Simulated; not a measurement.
# The false plateau in GW convergence: ZnSe (Stilleite)

Can the band sum of G0W0 be converged at a fixed screening cutoff? A test on ZnSe (Stilleite).

Program: an electronic-structure code. Level of theory: G0W0 on PBE, plane waves, PAW; PAW set soft_1. Results are calculated unless marked as measured.

## 1. Starting point

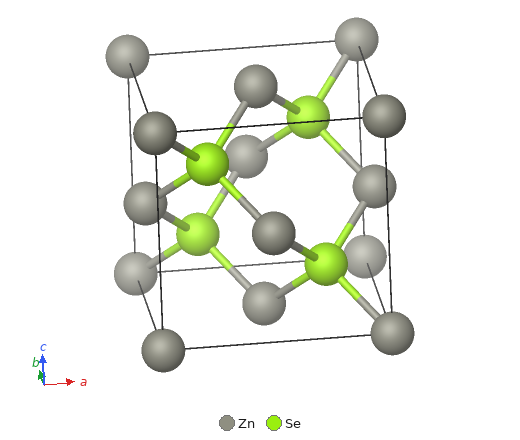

Start, viewed slightly off an axis; zinc grey, selenium green. This picture shows the conventional cell, with its axes. Bonds to atoms that aren't drawn are left out. Some periodic images of atoms are drawn too.

The cell and positions come from the Crystallography Open Database and are kept as given unless a step says otherwise.

## 2. 36 empty bands, screening to 50 eV

G0W0 replaces the xc potential by the self-energy, built once from these orbitals. Only a window of levels is corrected, while the sums run over the empty bands that the input names. This step takes PAW set soft_1 files.

input.yaml

```yaml
crystal:
  lattice:
    - [0.0, 2.8338, 2.8338]
    - [2.8338, 0.0, 2.8338]
    - [2.8338, 2.8338, 0.0]
  atoms:
    - { symbol: Zn, position: [0.0, 0.0, 0.0] }
    - { symbol: Se, position: [0.25, 0.25, 0.25] }
kpoints:
  mp_grid: { grid: [6, 6, 6] }
hamiltonian:
  xc: pbe
  pseudopotentials: { kind: paw, paw: { folder: soft_1 } }
scf:
  occupations: { method: fixed }
gw:
  n_empty_bands: 36
  ecut_chi: 50
  qp_bands: [v2, c2]
  qp_kpoints: band_edges
  screening: { model: contour_deformation }
```

Started as:

```
dft run input.yaml --threads 3 --pin off --max-ram 92160MiB --backend cuda --events-out ev --progress --plain --runs-dir out --devices 1 --max-vram 13GiB
```

Numbers of over 12 decimals in the logs are rounded to 6 here.

Output:

```text
GPUs: using 1 of 1 available (devices: 1).
Engine: dft, x86_64-unknown-linux-gnu
Pseudopotentials: kind: paw
Pseudopotential: Zn, paw, valence charge 12, recommended cutoff 420 eV (normal), soft_1/Zn.paw
Pseudopotential: Se, paw, valence charge 16, recommended cutoff 420 eV (normal), soft_1/Se.paw
Functional definition: PBE
  parameter kappa = 0.804
  parameter beta = 0.066725
  exchange = pbe_x(kappa = kappa, mu = beta*pi^2/3)
  correlation = pbe_c(beta = beta)
device memory: the entry about to start is reckoned to put 0.5 GiB on a device that reports 54.1 GiB free (of which the cap on the GPU budget leaves the run 13.0 GiB)
GPU FFT provider: cuFFT
GPU libraries: cuBLAS 13.8.2, cuFFT 12.4.0, cuSOLVER 12.3.4
Crystal: 2 atoms, lattice volume = 45.513 Å³
Basis set: ecut = 420 eV, 893 PW (Γ)
Bands: 18, of which v1, the nominal top of the filled ones, is band 14 counted from 1 (13 counted from 0)
Symmetry: 24 space group operations
Space group: F-43m (ITA 216), of the structure as read, at distance tolerance 3.6e-5 Å
k-points: 16 of 216 (time reversal used)
Non-local potential: Zn, projectors of the file, l = 0: 2, l = 1: 2, l = 2: 3, l = 3: 1
Non-local potential: Se, projectors of the file, l = 0: 2, l = 1: 2, l = 2: 3, l = 3: 1
PAW form: soft (Blöchl's): semilocal exchange-correlation on the pseudo side does not see the compensation charge
PAW one-centre angular grid: Zn, 590 points (default); XC on 64 Gauss nodes
PAW one-centre angular grid: Se, 590 points (default); XC on 64 Gauss nodes
Initial density: superposition of atomic densities (chi_scale 0.1, normalization cell, long waves kept (reshape's long-wave potential 0.00 eV rms))
Initial wavefunctions: pseudopotential atomic-orbital guess
GPU buffer pool allocated for 19683 grid points (all kernels)
GPU transforms: local potential and band sums: pruned to the plane-wave sphere, on 25×27×27
Functional: x = pbe(κ = 0.804, μ = 0.219515), c = pbe(β = 0.066725)
SCF iter   1: F=—  HF=-8789.866734 eV  |F-HF|=—  |Δ(HF+E_count)|=         —  Δρ=6.16e-2  dr2=1.05e0  ethr=3.10e-3  ⟨swp⟩=4.5  Hψ=1409  notcnv=0  defer=24
preconditioner: auto → none  [insulator: Δε(μ)=1.156 eV  Ē_g=12.789 eV  n_scr=14 (ndim 8)  ℏωp=23.4 eV  f_vac=0.060  ε∞_Penn≈4.3]
SCF iter   2: F=—  HF=-8789.623626 eV  |F-HF|=—  |Δ(HF+E_count)|=   2.43e-1  Δρ=2.56e-2  dr2=1.98e-1  ethr=3.10e-3  ⟨swp⟩=3.0  Hψ=637  notcnv=0  defer=25
SCF iter   3: F=—  HF=-8789.537760 eV  |F-HF|=—  |Δ(HF+E_count)|=   8.59e-2  Δρ=1.23e-2  dr2=3.66e-2  ethr=7.07e-4  ⟨swp⟩=2.0  Hψ=580  notcnv=0  defer=28
SCF iter   4: F=—  HF=-8789.532202 eV  |F-HF|=—  |Δ(HF+E_count)|=   5.56e-3  Δρ=2.77e-3  dr2=2.01e-3  ethr=1.31e-4  ⟨swp⟩=2.0  Hψ=582  notcnv=0  defer=26
SCF iter   5: F=—  HF=-8789.532521 eV  |F-HF|=—  |Δ(HF+E_count)|=   3.20e-4  Δρ=9.94e-4  dr2=3.00e-4  ethr=7.18e-6  ⟨swp⟩=2.2  Hψ=474  notcnv=0  defer=28
SCF iter   6: F=—  HF=-8789.532598 eV  |F-HF|=—  |Δ(HF+E_count)|=   7.68e-5  Δρ=7.77e-5  dr2=2.15e-6  ethr=1.07e-6  ⟨swp⟩=2.0  Hψ=548  notcnv=0  defer=28
SCF iter   7: F=—  HF=-8789.532596 eV  |F-HF|=—  |Δ(HF+E_count)|=   1.49e-6  Δρ=3.39e-5  dr2=4.70e-7  ethr=7.69e-9  ⟨swp⟩=2.0  Hψ=512  notcnv=0  defer=2
SCF iter   8: F=-8789.532596 eV  HF=-8789.532596 eV  |F-HF|=3.05e-8  |Δ(HF+E_count)|=   1.12e-7  Δρ=1.25e-5  dr2=3.89e-8  ethr=3.57e-10  ⟨swp⟩=3.2  Hψ=1226  notcnv=0
SCF 1 converged in 8 iterations: F = -8789.532596 eV  dr2 = 3.89e-8
[...]
device memory: the entry about to start is reckoned to put 0.6 GiB on a device that reports 53.9 GiB free (of which the cap on the GPU budget leaves the run 13.0 GiB)
NSCF: frozen V_eff on 16 k-points, pencils in batches of 32, up to order 72
[...]
device memory: the entry about to start is reckoned to put 1.2 GiB on a device that reports 52.4 GiB free (of which the cap on the GPU budget leaves the run 13.0 GiB)
NSCF: frozen V_eff on 16 k-points
G₀W₀ screening: q 1/16
[... further progress lines ...]
device memory: the entry about to start is reckoned to put 0.3 GiB on a device that reports 55.7 GiB free (of which the cap on the GPU budget leaves the run 13.0 GiB)
NSCF: frozen V_eff on 1 k-points
device memory: the entry about to start is reckoned to put 0.3 GiB on a device that reports 55.7 GiB free (of which the cap on the GPU budget leaves the run 13.0 GiB)
NSCF: frozen V_eff on 1 k-points
SCF converged after 8 iterations
Free energy (F): -8789.532596 eV
Harris-Foulkes:  -8789.532596 eV  (|F-HF|=3.05e-8)
Internal energy: -8789.532596 eV  (E = F + TS)
E sigma→0 (E₀):  -8789.532596 eV
Fermi energy:    6.544767 eV
--- Per-component energies (eV) ---
  E_band       = -388.098897
  E_kinetic    = 258.372087
  E_local      = -4840.128192  (includes V_loc(G=0)·N_el)
  E_nonlocal   = 466.004617
  E_hartree    = 2238.884218
  E_xc         = -163.575035
  E_vxc        = -141.453279  (∫ρ·V_xc dr)
  E_paw        = -4028.146788  (= ΣΔE_a)
  E_vpaw       = -608.668046  (= ΣTr[D̂ρ^β])
  E_aug_tail   = -0.000658  (compensation charges beyond the density's cutoff)
  E_ewald      = -2720.942845
  E_smearing   = -0.000000  (= −TS)
  E_closure    = 0.000000  (closes the sum)
  Σ components = -8789.532596   (vs F -8789.532596, Δ=0.00e0)
--- Band table (eV; the first three rows and the last of 16) ---
  k-point 0: bands = [... 10 lower, 0.3713, 6.5448, 6.5448, 6.5448, 7.8279, 12.3510, 12.3510, 12.3510]
  k-point 1: bands = [... 10 lower, 0.3695, 4.6398, 6.2920, 6.2920, 9.0899, 12.4158, 12.7532, 12.7532]
  k-point 2: bands = [... 10 lower, 0.3777, 2.4879, 5.8639, 5.8639, 9.2213, 13.0263, 13.0263, 14.1075]
  k-point 15: bands = [... 10 lower, 0.6421, 1.8384, 3.9204, 3.9911, 11.0144, 11.3476, 14.8108, 15.1460]
--- G₀W₀: contour deformation, 6 samples at zero and on the imaginary axis and 3 off it, 216 q-points, 36 empty bands' worth ---
  eigenvalues of the whole cell's RPA ε∞ on this k-mesh (on a slab, of 1 + 4πα/V) = 8.6280, 8.6280, 8.6280; static W/v taken at q = 0 is 0.115902
  bands read: the sum over 50 bands ends inside a degenerate multiplet in 3 slots, whose members it reads at an even weight; the widest, k=0: bands 50 to 52 (counted from 1) at 1/3 each
  gw.qp_kpoints: band_edges: 9 of 16 stored k-points solved, in 1 pass; an edge of the gap read off the rows below is read off those points alone
    valence top: of the k-points left out ik 7 came nearest to being solved in a further pass, in band 14 (counted from 1, as in the quasiparticle table): it holds the edge there only if its correction is more favourable than any solved in that band by at least 0.900 eV; those differ by 0.099 eV
    conduction bottom: of the k-points left out ik 10 came nearest to being solved in a further pass, in band 15 (counted from 1, as in the quasiparticle table): it holds the edge there only if its correction is more favourable than any solved in that band by at least 1.620 eV; those differ by 0.685 eV
    ik  band        ε_KS         Σx   Σc(E_QP)       V_xc       Z   E_QP_lin       E_QP  E_QP is
     0    13      6.5448   -21.8076     2.4787   -18.8852  0.7698     6.0963     6.1011  root
     0    14      6.5448   -21.8076     2.4787   -18.8852  0.7698     6.0963     6.1011  root
     0    15      7.8279    -9.8091    -3.2939   -13.8307  0.7930     8.5703     8.5556  root
     0    16     12.3510    -6.9755    -4.0548   -11.6489  0.7739    12.9820    12.9696  root
     1    13      6.2920   -21.3509     2.5155   -18.3763  0.7680     5.8276     5.8330  root
     1    14      6.2920   -21.3509     2.5155   -18.3763  0.7680     5.8276     5.8330  root
     1    15      9.0899   -10.0160    -3.3481   -14.0974  0.7864     9.8388     9.8231  root
     1    16     12.4158    -7.6970    -4.0168   -12.3082  0.7721    13.0226    13.0103  root
     2    13      5.8639   -20.6601     2.6029   -17.5790  0.7644     5.3797     5.3858  root
     2    14      5.8639   -20.6601     2.6029   -17.5790  0.7644     5.3797     5.3858  root
     2    15      9.2213    -8.8948    -3.5617   -13.1609  0.7884     9.9401     9.9258  root
     2    16     13.0263    -7.1897    -4.1822   -11.9318  0.7656    13.5951    13.5861  root
     3    13      5.6760   -20.3480     2.6404   -17.2255  0.7628     5.1876     5.1939  root
     3    14      5.6760   -20.3480     2.6404   -17.2255  0.7628     5.1876     5.1939  root
[...]
9    16     10.4590    -8.9547    -3.6829   -13.2166  0.7816    11.0473    11.0377  root
    12    13      4.3580   -18.3308     2.8847   -14.9110  0.7479     3.8136     3.8229  root
    12    14      4.3580   -18.3308     2.8847   -14.9110  0.7479     3.8136     3.8229  root
    12    15      9.5320    -7.0757    -3.4117   -10.6440  0.7958     9.6891     9.6886  root
    12    16     10.0068    -9.0050    -3.5297   -13.0760  0.7865    10.5558    10.5481  root
```

Run time: 12 s. Hardware: 1 × NVIDIA H100 80GB HBM3 (shared by 6 runs) with 3 threads of AMD EPYC 7R13 (Zen 3), shared host; peak memory 1 GiB.

Reading the cycles: dr2 is the Hartree energy of the density residual (eV), the measure of convergence; HF is the Harris–Foulkes estimate of the energy, which meets the free energy F at convergence.

This step gave:

```
bands summed                                 : 50
RPA ε∞ on this mesh (eigenvalues)            : 8.628, 8.628, 8.628
plane waves in the screening matrix          : 27
q-points in the mesh                         : 216
G0W0 gap on the mesh                         : 2.455 eV
k of the valence top                         : 0, 0, 0
k of the conduction bottom                   : 0, 0, 0
starting gap on the mesh                     : 1.283 eV
Z at the valence top                         : 0.7698
Z at the conduction bottom                   : 0.7930
least direct G0W0 gap on the computed points : 2.455 eV
```

The gap on the mesh goes from 1.28 eV to 2.45 eV, a correction of +1.17 eV. Between the two edge states, bare exchange in place of the xc potential would open the gap by 6.94 eV, and correlation takes back 5.77 eV.

## 3. 189 empty bands, screening to 50 eV

input.yaml: that of step 2 with these lines changed.

```diff
@@ -16,3 +16,3 @@
 gw:
-  n_empty_bands: 36
+  n_empty_bands: 189
   ecut_chi: 50
```

Output:

```text
GPUs: using 1 of 1 available (devices: 1).
[...]
GPU FFT provider: cuFFT
GPU libraries: cuBLAS 13.8.2, cuFFT 12.4.0, cuSOLVER 12.3.4
Crystal: 2 atoms, lattice volume = 45.513 Å³
Basis set: ecut = 420 eV, 893 PW (Γ)
Bands: 18, of which v1, the nominal top of the filled ones, is band 14 counted from 1 (13 counted from 0)
Symmetry: 24 space group operations
[...]
k-points: 16 of 216 (time reversal used)
[...]
1    16     12.4158    -7.6970    -4.2669   -12.3082  0.7727    12.7637    12.7602  root
[...]
12    13      4.3580   -18.3308     2.7235   -14.9110  0.7494     3.6447     3.6616  root
    12    14      4.3580   -18.3308     2.7235   -14.9110  0.7494     3.6447     3.6616  root
    12    15      9.5320    -7.0757    -3.6029   -10.6440  0.7966     9.4974     9.4974  root
    12    16     10.0068    -9.0050    -3.7640   -13.0760  0.7873    10.3159    10.3138  root
[key lines of the parts left out:]
SCF converged after 8 iterations
Free energy (F): -8789.532596 eV
Fermi energy:    6.544767 eV
```

Elapsed: 24 s, on 1 × NVIDIA H100 80GB HBM3 (shared by 6 runs) with 3 threads; peak memory 1.1 GiB; 28 s of CPU time.

This step gave:

* bands summed: 203
* RPA ε∞ on this mesh (eigenvalues): 8.667, 8.667, 8.667
* plane waves in the screening matrix: 27
* G0W0 gap on the mesh: 2.396 eV
* k of the valence top: 0, 0, 0
* k of the conduction bottom: 0, 0, 0
* starting gap on the mesh: 1.283 eV
* least direct G0W0 gap on the computed points: 2.396 eV

Against the run with 6×6×6 mesh, 36 empty bands, screening to 50 eV, PAW set soft_1 files, the gap moves by −0.06 eV.

## 4. 103 empty bands, screening to 100 eV

Bands and screening cutoff are moved together, since each hides the error of the other.

input.yaml: that of step 3 with these lines changed.

```diff
@@ -16,4 +16,4 @@
 gw:
-  n_empty_bands: 189
-  ecut_chi: 50
+  n_empty_bands: 103
+  ecut_chi: 100
   qp_bands: [v2, c2]
```

Output:

```text
GPUs: using 1 of 1 available (devices: 1).
[...]
GPU FFT provider: cuFFT
GPU libraries: cuBLAS 13.8.2, cuFFT 12.4.0, cuSOLVER 12.3.4
Crystal: 2 atoms, lattice volume = 45.513 Å³
Basis set: ecut = 420 eV, 893 PW (Γ)
Bands: 18, of which v1, the nominal top of the filled ones, is band 14 counted from 1 (13 counted from 0)
Symmetry: 24 space group operations
[...]
k-points: 16 of 216 (time reversal used)
[...]
1    16     12.4158    -7.6970    -4.3065   -12.3082  0.7705    12.7232    12.7206  root
[...]
12    13      4.3580   -18.3308     2.6219   -14.9110  0.7447     3.5356     3.5601  root
    12    14      4.3580   -18.3308     2.6219   -14.9110  0.7447     3.5356     3.5601  root
    12    15      9.5320    -7.0757    -3.5454   -10.6440  0.7955     9.5549     9.5549  root
    12    16     10.0068    -9.0050    -3.7658   -13.0760  0.7849    10.3141    10.3120  root
[key lines of the parts left out:]
SCF converged after 8 iterations
Free energy (F): -8789.532596 eV
Fermi energy:    6.544767 eV
```

The job ended after 20 s (1 × NVIDIA H100 80GB HBM3 (shared by 6 runs) with 3 threads; peak memory 1.1 GiB; 25 s of CPU time).

The G0W0 gap on the mesh is 2.398 eV.

## 5. 537 empty bands, screening to 100 eV

input.yaml: that of step 4 with these lines changed.

```diff
@@ -16,3 +16,3 @@
 gw:
-  n_empty_bands: 103
+  n_empty_bands: 537
   ecut_chi: 100
```

Output:

```text
GPUs: using 1 of 1 available (devices: 1).
[...]
GPU FFT provider: cuFFT
GPU libraries: cuBLAS 13.8.2, cuFFT 12.4.0, cuSOLVER 12.3.4
Crystal: 2 atoms, lattice volume = 45.513 Å³
Basis set: ecut = 420 eV, 893 PW (Γ)
Bands: 18, of which v1, the nominal top of the filled ones, is band 14 counted from 1 (13 counted from 0)
Symmetry: 24 space group operations
[...]
k-points: 16 of 216 (time reversal used)
[...]
1    16     12.4158    -7.6970    -4.4150   -12.3082  0.7704    12.6131    12.6121  root
[...]
12    13      4.3580   -18.3308     2.5321   -14.9110  0.7452     3.4368     3.4703  root
    12    14      4.3580   -18.3308     2.5321   -14.9110  0.7452     3.4368     3.4703  root
    12    15      9.5320    -7.0757    -3.6224   -10.6440  0.7958     9.4779     9.4779  root
    12    16     10.0068    -9.0050    -3.8665   -13.0760  0.7852    10.2122    10.2113  root
[key lines of the parts left out:]
SCF converged after 8 iterations
Free energy (F): -8789.532596 eV
Fermi energy:    6.544767 eV
```

It took 68 s on 1 × NVIDIA H100 80GB HBM3 (shared by 6 runs) with 3 threads; peak memory 1.5 GiB.

The G0W0 gap on the mesh is 2.378 eV.

## 6. 36 empty bands, screening to 150 eV

input.yaml: that of step 5 with these lines changed.

```diff
@@ -16,4 +16,4 @@
 gw:
-  n_empty_bands: 537
-  ecut_chi: 100
+  n_empty_bands: 36
+  ecut_chi: 150
   qp_bands: [v2, c2]
```

Output:

```text
GPUs: using 1 of 1 available (devices: 1).
[...]
GPU FFT provider: cuFFT
GPU libraries: cuBLAS 13.8.2, cuFFT 12.4.0, cuSOLVER 12.3.4
Crystal: 2 atoms, lattice volume = 45.513 Å³
Basis set: ecut = 420 eV, 893 PW (Γ)
Bands: 18, of which v1, the nominal top of the filled ones, is band 14 counted from 1 (13 counted from 0)
Symmetry: 24 space group operations
[...]
k-points: 16 of 216 (time reversal used)
[...]
1    16     12.4158    -7.6970    -3.9992   -12.3082  0.7708    13.0410    13.0279  root
[...]
12    13      4.3580   -18.3308     2.8915   -14.9110  0.7438     3.8207     3.8297  root
    12    14      4.3580   -18.3308     2.8915   -14.9110  0.7438     3.8207     3.8297  root
    12    15      9.5320    -7.0757    -3.3191   -10.6440  0.7949     9.7825     9.7812  root
    12    16     10.0068    -9.0050    -3.4594   -13.0760  0.7847    10.6287    10.6183  root
[key lines of the parts left out:]
SCF converged after 8 iterations
Free energy (F): -8789.532596 eV
Fermi energy:    6.544767 eV
```

Wall time 24 s (1 × NVIDIA H100 80GB HBM3 (shared by 6 runs) with 3 threads); peak memory 1.1 GiB; 25 s of CPU time.

The G0W0 gap on the mesh is 2.395 eV.

## 7. 189 empty bands, screening to 150 eV

input.yaml: that of step 6 with these lines changed.

```diff
@@ -16,3 +16,3 @@
 gw:
-  n_empty_bands: 36
+  n_empty_bands: 189
   ecut_chi: 150
```

Output:

```text
GPUs: using 1 of 1 available (devices: 1).
[...]
GPU FFT provider: cuFFT
GPU libraries: cuBLAS 13.8.2, cuFFT 12.4.0, cuSOLVER 12.3.4
Crystal: 2 atoms, lattice volume = 45.513 Å³
Basis set: ecut = 420 eV, 893 PW (Γ)
Bands: 18, of which v1, the nominal top of the filled ones, is band 14 counted from 1 (13 counted from 0)
Symmetry: 24 space group operations
[...]
k-points: 16 of 216 (time reversal used)
[...]
1    16     12.4158    -7.6970    -4.4076   -12.3082  0.7704    12.6206    12.6195  root
[...]
12    13      4.3580   -18.3308     2.5090   -14.9110  0.7442     3.4114     3.4471  root
    12    14      4.3580   -18.3308     2.5090   -14.9110  0.7442     3.4114     3.4471  root
    12    15      9.5320    -7.0757    -3.5961   -10.6440  0.7954     9.5042     9.5042  root
    12    16     10.0068    -9.0050    -3.8442   -13.0760  0.7847    10.2347    10.2335  root
[key lines of the parts left out:]
SCF converged after 8 iterations
Free energy (F): -8789.532596 eV
Fermi energy:    6.544767 eV
```

It took 19 s on 1 × NVIDIA H100 80GB HBM3 (shared by 6 runs) with 3 threads; peak memory 1.2 GiB.

The G0W0 gap on the mesh is 2.381 eV.

(Continued in part 2 of 2.)

[Paths, hosts, dates, memory and timing lines, banners, echoed tables and standing remarks are left out of the program output.]

[Logs are printed without paths, hosts, clocks, repeated set-up lines and the standing remarks that a program may print on its own settings, such as how far it seeks lower states.]

[Runs of the session that timed out or met a known fault of the program may be left out.]

[Cells called generated may have been cut or substituted from an entry of the Crystallography Open Database or the Materials Project.]

[Hosts, paths, dates, database ids (printed as entryN), source tags and the programs' standing remarks are cut or masked in the printed files.]
